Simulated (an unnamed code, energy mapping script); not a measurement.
## CrTe: J from the energies of magnetic orders

How strongly do the moments of CrTe couple under PBE+U with a computed U? The plan is to run several orders and fit a Heisenberg model.

Method: PBE with U on Cr d by linear response, ortho-atomic projectors; plane waves, U on orthogonalised atomic orbitals unless named otherwise, collinear spin, no spin–orbit coupling, in the unnamed code.

## (1) The starting structure

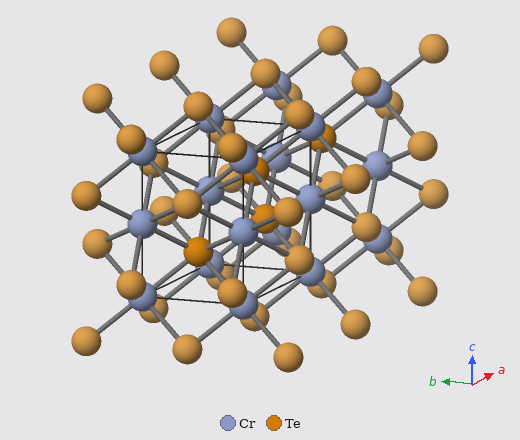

The starting structure, seen from a free direction (chromium light blue, tellurium orange). 2×1×1 cells are drawn. Some periodic images of atoms are drawn too.

With a computed U no number in the result is fitted to experiment, though U carries the errors of its own one-shot run.

## (2) The Hubbard U from the response of the shell

A small shift of the shell's potential moves charge, once with all else frozen (χ₀) and once with the crystal screening it (χ); U is the difference of their inverses, taken as matrices. The response is summed over a mesh of wavevectors, so that a shifted site feels less of its own images.

input.yaml

```yaml
crystal:
  lattice:
    - [3.981, 0.0, 0.0]
    - [-1.9905, 3.447647132, 0.0]
    - [0.0, 0.0, 6.211]
  atoms:
    - { symbol: Cr, position: [0.0, 0.0, 0.0], spin: 3.0 }
    - { symbol: Cr, position: [0.0, 0.0, 0.5], spin: -3.0 }
    - { symbol: Te, position: [0.333333333, 0.666666667, 0.25] }
    - { symbol: Te, position: [0.666666667, 0.333333333, 0.75] }
magnetization:
  spin_polarized: true
kpoints:
  mp_grid: { grid: [8, 8, 4] }
hamiltonian:
  xc: pbe
  hubbard:
    sites: [{ species: Cr, l: d, u_eff: linear-response }]
    projectors: ortho-atomic
    lr: { qmesh: [2, 2, 1], qmesh_shift: [0.5, 0.5, 0.5] }
scf:
  occupations: { method: fermi_dirac, width: 0.05 }
output:
  eigenvalues: true
```

Command:

```sh
dft run input.yaml --threads 4 --pin off --max-ram 8192MiB --backend cpu --events-out ev --progress --plain --runs-dir out
```

Numbers of over 12 decimals in the logs are rounded to 6 here.

The program printed:

```text
Engine: dft, aarch64-unknown-linux-gnu
Pseudopotentials: kind: paw
Pseudopotential: Cr, paw, valence charge 14, recommended cutoff 420 eV (normal), Cr.paw
Pseudopotential: Te, paw, valence charge 16, recommended cutoff 420 eV (normal), Te.paw
Functional definition: PBE
  parameter kappa = 0.804
  parameter beta = 0.066725
  exchange = pbe_x(kappa = kappa, mu = beta*pi^2/3)
  correlation = pbe_c(beta = beta)
davidson cushion auto → off  (block headroom 10 ≥ Hubbard manifold empty extent 5; pin scf.eigensolver.cushion to override)
LR-U cycle 1: input U_eff = [0.000, 0.000] eV
Crystal: 4 atoms, lattice volume = 85.246 Å³
Basis set: ecut = 420 eV, 1701 PW (Γ)
Bands: 40, of which v1, the nominal top of the filled ones, is band 30 counted from 1 (29 counted from 0)
Symmetry: 12 space group operations
Space group: P-3m1 (ITA 164), of the structure as read, at distance tolerance 4.4e-5 Å
Magnetic group: BNS 194.269 (UNI 1499), of the structure as read, at distance tolerance 4.4e-5 Å
k-points: 35 of 256
Non-local potential: Cr, projectors of the file, l = 0: 3, l = 1: 2, l = 2: 3, l = 3: 1
Non-local potential: Te, projectors of the file, l = 0: 2, l = 1: 2, l = 2: 2, l = 3: 2
PAW form: soft (Blöchl's): semilocal exchange-correlation on the pseudo side does not see the compensation charge
PAW one-centre angular grid: Cr, 590 points (default); XC on 64 Gauss nodes
PAW one-centre angular grid: Te, 590 points (default); XC on 64 Gauss nodes
Initial density: superposition of atomic densities (chi_scale 0.1, normalization cell)
Starting moments: Σ|m| = 6 μB on 2 of 4 sites
Starting magnetic order: altermagnet, g-wave, bulk spin-momentum locking; spin-degenerate planes through Γ normal to [0 0 1], [1 -1 0], [1 2 0], [2 1 0] of the run's lattice
Initial wavefunctions: pseudopotential atomic-orbital guess
Functional: x = pbe(κ = 0.804, μ = 0.219515), c = pbe(β = 0.066725)
iter 1 solved again at ethr=1.26e-2 eV; its pass at ethr=1.00e-1 eV (dr2=7.58e0 eV) is discarded
SCF iter   1: F=—  HF=-20715.921649 eV  |F-HF|=—  |Δ(HF+E_count)|=         —  Δρ=5.41e-2 (↑5.41e-2 ↓5.41e-2)  dr2=7.62e0  dr2_m=7.81e-1  M=-0.000 μB ∫|m|=5.946 μB  β_m=0.30  ethr=1.26e-2  ⟨swp⟩=2.6  Hψ=13465  notcnv=0
preconditioner: auto → Kerker (q_TF=auto, 2.573 Å⁻¹)  [metal: Δε(μ)=0.004 eV  Ē_g=7.607 eV  σ=0.050 eV  W_gap=0.02  n_scr=22 (ndim 8)  ℏωp=19.7 eV  f_vac=0.000  D(μ)=4.46/eV (n_scr^D=36)]
spin=Collinear: Kerker preconditioning applied to the charge; magnetization (m = ρ↑ − ρ↓) channel mixes plain (no charge-response kernel on spin).
iter 2 solved again at ethr=1.24e-3 eV; its pass at ethr=1.26e-2 eV (dr2=7.42e-1 eV) is discarded
SCF iter   2: F=—  HF=-20715.038089 eV  |F-HF|=—  |Δ(HF+E_count)|=   8.84e-1  Δρ=1.85e-2 (↑1.85e-2 ↓1.85e-2)  dr2=7.25e-1  dr2_m=1.25e-1  M=0.000 μB ∫|m|=6.449 μB  β_m=1.00  ethr=1.24e-3  ⟨swp⟩=3.7  Hψ=12157  notcnv=0  defer=15
SCF iter   3: F=—  HF=-20715.226450 eV  |F-HF|=—  |Δ(HF+E_count)|=   1.88e-1  Δρ=1.07e-2 (↑1.07e-2 ↓1.07e-2)  dr2=1.22e-1  dr2_m=4.59e-2  M=-0.000 μB ∫|m|=6.830 μB  β_m=1.00  ethr=1.21e-3  ⟨swp⟩=3.7  Hψ=6563  notcnv=0  defer=36
SCF iter   4: F=—  HF=-20715.196789 eV  |F-HF|=—  |Δ(HF+E_count)|=   2.97e-2  Δρ=2.32e-3 (↑2.32e-3 ↓2.31e-3)  dr2=7.58e-3  dr2_m=1.46e-3  M=0.002 μB ∫|m|=6.935 μB  β_m=1.00  ethr=2.04e-4  ⟨swp⟩=3.9  Hψ=7477  notcnv=0  defer=25
SCF iter   5: F=—  HF=-20715.224714 eV  |F-HF|=—  |Δ(HF+E_count)|=   2.79e-2  Δρ=2.56e-3 (↑2.39e-3 ↓2.56e-3)  dr2=1.32e-2  dr2_m=2.53e-3  M=-0.001 μB ∫|m|=6.997 μB  β_m=0.30  ethr=1.26e-5  ⟨swp⟩=4.3  Hψ=7944  notcnv=0  defer=15
Mixer restart at iter 5: flushing history
spin-set hold released at iteration 5 (site moments contracting): the magnetisation degrees of freedom join the quasi-Newton model from the next iteration; the mixer history was flushed
[...]
NSCF: frozen V_eff on 35 k-points
NSCF: frozen V_eff on 288 k-points
DFPT response loops at q = (0.25, -0.25, -0.5) (fractional): preconditioner auto → Kerker (q_TF=auto, 2.573 Å⁻¹) (partly filled bands, converged f_vac=0.000); β = 1.00, the filter's whole step (`scf.mixing.beta` (0.30) is not read by the response loops under this deck's `scf.mixing.preconditioner`; to damp them name `kerker` or `kerker_dos`, under which they read `scf.mixing.beta`, and type it under 1.00, their step now; both keys bind the ground state too); Broyden in place of MSR1
NSCF: frozen V_eff on 272 k-points
DFPT response loops at q = (0.25, 0.25, -0.5) (fractional): mixed as the last ones told, above
LR-U cycle 1: largest |computed − input| of the U and V asked for = 4.1570 eV
LR-U result after 1 cycle(s), on the 2×2×1 q mesh at shift [0.5, 0.5, 0.5]:
  orbit [0]: n₀ = 5.1233, χ₀ = -1.3565 eV⁻¹, χ = -0.2043 eV⁻¹, U = 4.157 eV, projected Ū = 4.157 eV over the magnetic orbit of site 0 (written back: yes)
  orbit [1]: n₀ = 5.1233, χ₀ = -1.3565 eV⁻¹, χ = -0.2043 eV⁻¹, U = 4.157 eV, projected Ū = 4.157 eV over the magnetic orbit of site 0 (written back: yes)
  q = [0.2500, 0.2500, -0.5000], weight 0.5000: sites [0] shifted on 136 pairs of k-points with 40 bands, 8 passes, the loops' stops and last bands leave some 1.3e-4 eV⁻¹ in χ
  q = [0.2500, -0.2500, -0.5000], weight 0.5000: sites [0] shifted on 144 pairs of k-points with 40 bands, 9 passes, the loops' stops and last bands leave some 1.1e-4 eV⁻¹ in χ
[...]
spin=Collinear: Kerker preconditioning applied to the charge; magnetization (m = ρ↑ − ρ↓) channel mixes plain (no charge-response kernel on spin).
[...]
spin-set hold released at iteration 5 (site moments contracting): the magnetisation degrees of freedom join the quasi-Newton model from the next iteration; the mixer history was flushed
[...]
SCF 2 converged in 14 iterations: F = -20711.472424 eV  dr2 = 3.03e-9
Symmetry: 4 space group operations
k-points: 78 of 256
[...]
Starting moments: Σ|m| = 6 μB on 2 of 4 sites; this step starts from the density that it was given
[...]
spin=Collinear: Kerker preconditioning applied to the charge; magnetization (m = ρ↑ − ρ↓) channel mixes plain (no charge-response kernel on spin).
[...]
an SCF along what the orbitals of the run's state read of its open shells (or to have them read: on a GPU, or by another smearing), with 8 of the crystal's symmetry operations given up (78 k-points in place of 35), reached no lower state that the run goes on to. This is no proof of a minimum
SCF converged after 14 iterations
Magnetization: -0.0000 μB (30.0000 up, 30.0000 down)
Absolute magnetization: 8.7812 μB (∫|ρ↑−ρ↓|, with the PAW one-centre terms)
Spin contamination: 4.3862 ħ² per cell (⟨S²⟩ above its minimum at these occupations)
Per-site moments (μB) at R_I (Å): [(3.884230, 1.144182), (-3.884237, 1.144182), (1.7945195257656207e-6, 1.144182), (1.7945195261201138e-6, 1.144182)]
Free energy (F): -20711.472424 eV
Harris-Foulkes:  -20711.472424 eV  (|F-HF|=1.93e-10)
Internal energy: -20711.438417 eV  (E = F + TS)
E sigma→0 (E₀):  -20711.455420 eV
Entropy (-TS):   -0.034006 eV (-8.502 meV/atom)
Fermi energy:    12.959408 eV
--- Per-component energies (eV) ---
  E_band       = -859.094115
  E_kinetic    = 1054.824612
  E_local      = -5281.692083  (includes V_loc(G=0)·N_el)
  E_nonlocal   = -444.749884
  E_hartree    = 2825.906163
  E_xc         = -527.426174
  E_vxc        = -563.934336  (∫ρ·V_xc dr)
  E_hubbard    = 2.785320  (on-site DFT+U / exact-exchange correction)
  E_vhub       = -15.126548  (the Hubbard potential's part of the band-sum identity)
  E_paw        = -11729.505046  (= ΣΔE_a)
  E_vpaw       = -1260.231660  (= ΣTr[D̂ρ^β])
  E_aug_tail   = 0.000358  (compensation charges beyond the density's cutoff)
  E_ewald      = -6611.581683
  E_smearing   = -0.034006  (= −TS)
  E_closure    = 0.000000  (closes the sum)
  Σ components = -20711.472424   (vs F -20711.472424, Δ=0.00e0)
--- Band table (eV; the first three rows and the last of 70) ---
  k-point 0 ↑: bands = [... 26 lower, 12.3653, 12.3653, 12.8492, 12.8492, 12.9255, 15.9759, 16.7047, 16.7047, ... 6 higher]
  k-point 1 ↑: bands = [... 26 lower, 11.7618, 11.7618, 11.8522, 13.5603, 13.5603, 15.8264, 16.5230, 16.5230, ... 6 higher]
  k-point 2 ↑: bands = [... 26 lower, 10.8858, 11.4328, 11.4328, 14.0286, 14.0286, 15.6738, 16.2969, 16.2969, ... 6 higher]
  k-point 34 ↓: bands = [... 26 lower, 10.0150, 10.3197, 10.3950, 12.9921, 13.4316, 16.1589, 16.7304, 16.9535, ... 6 higher]
Occupation matrices written to <dir>
```

Elapsed: 2.8 min, on 4 threads of Arm Neoverse V1, shared host; peak memory 1.8 GiB.

In the SCF lines HF is the Harris–Foulkes energy and dr2 the Hartree energy of the density residual, in eV; the loop may stop once dr2 is under the threshold and the program's other checks hold. Hψ counts applications of the Hamiltonian.

Site by site:

```csv
site,electrons,χ₀ (1/eV),χ (1/eV),U (eV)
Cr1,5.123,-1.356,-0.2043,4.16
Cr2,5.123,-1.356,-0.2043,4.16
```

For Cr1 the on-site elements alone give 1/χ₀ − 1/χ = 4.16 eV, the inverses of the full matrices 4.16 eV, and the program reports 4.16 eV. The state, moments and gap printed next belong to the closing SCF at this U.

The mean over each element's sites is typed into the runs below, where the first set of runs used U = 3.5 eV on Cr d, ortho-atomic projectors.

## (3) Seed run in the crystal's own cell

A corrected shell can settle in several orbital fillings. One parallel run, with an occupation width a fifth wider than the orders use, therefore is to supply the occupation matrices. All orders start from them.

input.yaml

```yaml
crystal:
  lattice:
    - [3.981, 0.0, 0.0]
    - [-1.9905, 3.447647132, 0.0]
    - [0.0, 0.0, 6.211]
  atoms:
    - { symbol: Cr, position: [0.0, 0.0, 0.0], spin: 3.0 }
    - { symbol: Cr, position: [0.0, 0.0, 0.5], spin: 3.0 }
    - { symbol: Te, position: [0.333333333, 0.666666667, 0.25] }
    - { symbol: Te, position: [0.666666667, 0.333333333, 0.75] }
magnetization:
  spin_polarized: true
kpoints:
  mp_grid: { grid: [11, 11, 6] }
hamiltonian:
  xc: pbe
  hubbard:
    sites: [{ species: Cr, l: d, u_eff: 4.16 }]
    projectors: ortho-atomic
scf:
  occupations: { method: fermi_dirac, width: 0.06 }
output:
  eigenvalues: true
```

The program printed:

```text
[...]
Crystal: 4 atoms, lattice volume = 85.246 Å³
Basis set: ecut = 420 eV, 1701 PW (Γ)
Bands: 40, of which v1, the nominal top of the filled ones, is band 30 counted from 1 (29 counted from 0)
Symmetry: 24 space group operations
[...]
k-points: 64 of 726
[...]
Starting moments: Σ|m| = 6 μB on 2 of 4 sites
[...]
SCF iter   1: F=—  HF=-20710.779119 eV  |F-HF|=—  |Δ(HF+E_count)|=         —  Δρ=5.00e-2 (↑2.52e-2 ↓5.00e-2)  dr2=3.54e0  dr2_m=5.67e-1  M=7.941 μB ∫|m|=8.219 μB  β_m=1.00  ethr=3.10e-3  ⟨swp⟩=6.5  Hψ=19877  notcnv=0  defer=1
[...]
SCF iter  15: F=-20712.085833 eV  HF=-20712.085833 eV  |F-HF|=6.35e-9  |Δ(HF+E_count)|=   8.57e-8  Δρ=3.49e-6 (↑3.49e-6 ↓1.74e-6)  dr2=2.43e-8  dr2_m=2.59e-9  M=8.000 μB ∫|m|=9.240 μB  ethr=1.67e-10  ⟨swp⟩=6.4  Hψ=13104  notcnv=0
SCF 1 converged in 15 iterations: F = -20712.085833 eV  dr2 = 2.43e-8
[...]
SCF converged after 15 iterations
Magnetization: 8.0001 μB (34.0000 up, 26.0000 down)
Absolute magnetization: 9.2495 μB (∫|ρ↑−ρ↓|, with the PAW one-centre terms)
[...]
Per-site moments (μB) at R_I (Å): [(3.914005, 1.144182), (3.914005, 1.144182), (-0.242280, 1.144182), (-0.242280, 1.144182)]
Free energy (F): -20712.085833 eV
[...]
Internal energy: -20712.069983 eV  (E = F + TS)
E sigma→0 (E₀):  -20712.077908 eV
Entropy (-TS):   -0.015850 eV (-3.962 meV/atom)
Fermi energy:    13.072619 eV
[...]
--- Band table (eV; the first three rows and the last of 128) ---
  k-point 0 ↑: bands = [... 26 lower, 9.6707, 9.6707, 10.6680, 10.6680, 11.6573, 12.4254, 12.4254, 13.0894, ... 6 higher]
  k-point 1 ↑: bands = [... 26 lower, 9.5760, 9.5760, 10.4388, 10.4388, 11.4819, 12.4958, 12.7459, 12.7459, ... 6 higher]
  k-point 2 ↑: bands = [... 26 lower, 9.5160, 9.5160, 10.0551, 10.0551, 11.1334, 11.4986, 13.3920, 13.3920, ... 6 higher]
  k-point 63 ↓: bands = [... 26 lower, 16.0157, 16.0157, 16.7508, 16.7508, 17.2802, 17.2802, 17.5612, 17.5612, ... 6 higher]
Occupation matrices written to <dir>
```

Wall time 9.6 s (4 threads); peak memory 0.73 GiB; 35 s of CPU time.

Numbers from this step:

```
final state                       : ferromagnetic
electrons in the corrected shells : 4.986, 4.986 e
largest moment                    : 3.914 μB
```

## (4) Order 1: parallel, cell A of 4 atoms

Each cell gets its own parallel run on the same mesh, so that most of the mesh error cancels in the differences.

input.yaml, the sections that differ from step 3:

```yaml
hamiltonian:
  xc: pbe
  hubbard:
    sites:
      - { species: Cr, l: d, u_eff: 4.16 }
      - { site: 0, l: d, u_eff: 4.16, starting_ns: [{ spin: up, occupation_matrix: cr1_major }, { spin: down, occupation_matrix: cr1_minor }] }
      - { site: 1, l: d, u_eff: 4.16, starting_ns: [{ spin: up, occupation_matrix: cr2_major }, { spin: down, occupation_matrix: cr2_minor }] }
    projectors: ortho-atomic
    occupation_matrices:
      cr1_major:
        matrix:
          - [0.979, 0.0, 0.0, 0.0, 0.0]
          - [0.0, 0.892, 0.0, 0.0, -0.064]
          - [0.0, 0.0, 0.892, -0.064, 0.0]
          - [0.0, 0.0, -0.064, 0.939, 0.0]
          - [0.0, -0.064, 0.0, 0.0, 0.939]
      cr1_minor:
        matrix:
          - [0.038, 0.0, 0.0, 0.0, 0.0]
          - [0.0, 0.092, 0.0, 0.0, 0.044]
          - [0.0, 0.0, 0.092, 0.044, 0.0]
          - [0.0, 0.0, 0.044, 0.062, 0.0]
          - [0.0, 0.044, 0.0, 0.0, 0.062]
      cr2_major:
        matrix:
          - [0.979, 0.0, 0.0, 0.0, 0.0]
          - [0.0, 0.892, 0.0, 0.0, 0.064]
          - [0.0, 0.0, 0.892, 0.064, 0.0]
          - [0.0, 0.0, 0.064, 0.939, 0.0]
          - [0.0, 0.064, 0.0, 0.0, 0.939]
      cr2_minor:
        matrix:
          - [0.038, 0.0, 0.0, 0.0, 0.0]
          - [0.0, 0.092, 0.0, 0.0, -0.044]
          - [0.0, 0.0, 0.092, -0.044, 0.0]
          - [0.0, 0.0, -0.044, 0.062, 0.0]
          - [0.0, -0.044, 0.0, 0.0, 0.062]
scf:
  occupations: { method: fermi_dirac, width: 0.05 }
# crystal, magnetization, kpoints, output: as in step 3
```

The program printed:

```text
[...]
Crystal: 4 atoms, lattice volume = 85.246 Å³
Basis set: ecut = 420 eV, 1701 PW (Γ)
Bands: 40, of which v1, the nominal top of the filled ones, is band 30 counted from 1 (29 counted from 0)
Symmetry: 24 space group operations
[...]
k-points: 64 of 726
[...]
Starting moments: Σ|m| = 6 μB on 2 of 4 sites
[...]
SCF iter   1: F=—  HF=-20711.427951 eV  |F-HF|=—  |Δ(HF+E_count)|=         —  Δρ=5.19e-2 (↑2.35e-2 ↓5.19e-2)  dr2=3.10e0  dr2_m=6.99e-1  M=8.000 μB ∫|m|=8.396 μB  β_m=1.00  ethr=3.10e-3  ⟨swp⟩=6.4  Hψ=19783  notcnv=0
[...]
SCF iter  12: F=-20712.083393 eV  HF=-20712.083393 eV  |F-HF|=2.92e-8  |Δ(HF+E_count)|=   4.65e-8  Δρ=7.57e-6 (↑7.57e-6 ↓1.64e-6)  dr2=4.42e-8  dr2_m=1.14e-8  M=8.000 μB ∫|m|=9.239 μB  ethr=1.67e-10  ⟨swp⟩=6.3  Hψ=17172  notcnv=0
SCF 1 converged in 12 iterations: F = -20712.083393 eV  dr2 = 4.42e-8
[...]
SCF converged after 12 iterations
Magnetization: 8.0000 μB (34.0000 up, 26.0000 down)
Absolute magnetization: 9.2493 μB (∫|ρ↑−ρ↓|, with the PAW one-centre terms)
[...]
Per-site moments (μB) at R_I (Å): [(3.913938, 1.144182), (3.913938, 1.144182), (-0.242263, 1.144182), (-0.242263, 1.144182)]
Free energy (F): -20712.083393 eV
[...]
Internal energy: -20712.072222 eV  (E = F + TS)
E sigma→0 (E₀):  -20712.077807 eV
Entropy (-TS):   -0.011171 eV (-2.793 meV/atom)
Fermi energy:    13.072114 eV
[...]
--- Specified on-site occupations, and those of the state reported ---
  electrons in the specified blocks: 9.9740 specified, 9.9723 found
  site 0 (l=d) ↓: largest change of an orbital's occupation 0.0006; electrons 0.3460 specified, 0.3458 found; spectral distance 0.0010
[...]
site 1 (l=d) ↑: largest change of an orbital's occupation 0.0004; electrons 4.6410 specified, 4.6404 found; spectral distance 0.0004
[...]
--- Band table (eV; the first three rows and the last of 128) ---
  k-point 0 ↑: bands = [... 26 lower, 9.6705, 9.6705, 10.6682, 10.6682, 11.6573, 12.4255, 12.4255, 13.0895, ... 6 higher]
  k-point 1 ↑: bands = [... 26 lower, 9.5758, 9.5758, 10.4391, 10.4391, 11.4820, 12.4959, 12.7459, 12.7459, ... 6 higher]
  k-point 2 ↑: bands = [... 26 lower, 9.5164, 9.5164, 10.0554, 10.0554, 11.1334, 11.4987, 13.3920, 13.3920, ... 6 higher]
  k-point 63 ↓: bands = [... 26 lower, 16.0157, 16.0157, 16.7508, 16.7508, 17.2806, 17.2806, 17.5615, 17.5615, ... 6 higher]
Occupation matrices written to <dir>
```

Wall time 7.7 s (4 threads); peak memory 0.71 GiB; 29 s of CPU time.

Spin moment in the sphere by atom:

```csv
atom,spin moment in the sphere (μB)
Cr1,3.91
Cr2,3.91
Te3,-0.24
Te4,-0.24
```

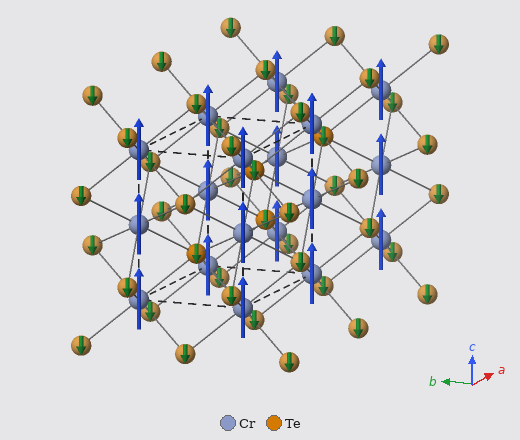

Spin moment in the sphere as arrows, the longest 3.91 μB. Up and down stand for the sign. Arrows give size and sign along the axis of quantisation, drawn up and down the page. Each arrow also spans its atom, so small moments look longer than they are. The two directions have two colours. 2×1×1 cells are drawn. Some periodic images of atoms are drawn too.

The run ends ferromagnetic.

(Continued in part 2 of 3.)

[Logs and program files are shortened in this print: banners, set-up blocks, solver, clock and traceback lines can be left out without a mark of their own.]

[Logs are printed without paths, hosts, clocks, repeated set-up lines and the standing remarks that a program may print on its own settings, such as how far it seeks lower states.]

[Hosts, paths, dates, database ids (printed as entryN), source tags and the programs' standing remarks are cut or masked in the printed files.]

[Where a cell is said to come from a database of computed structures, the database is the Materials Project.]
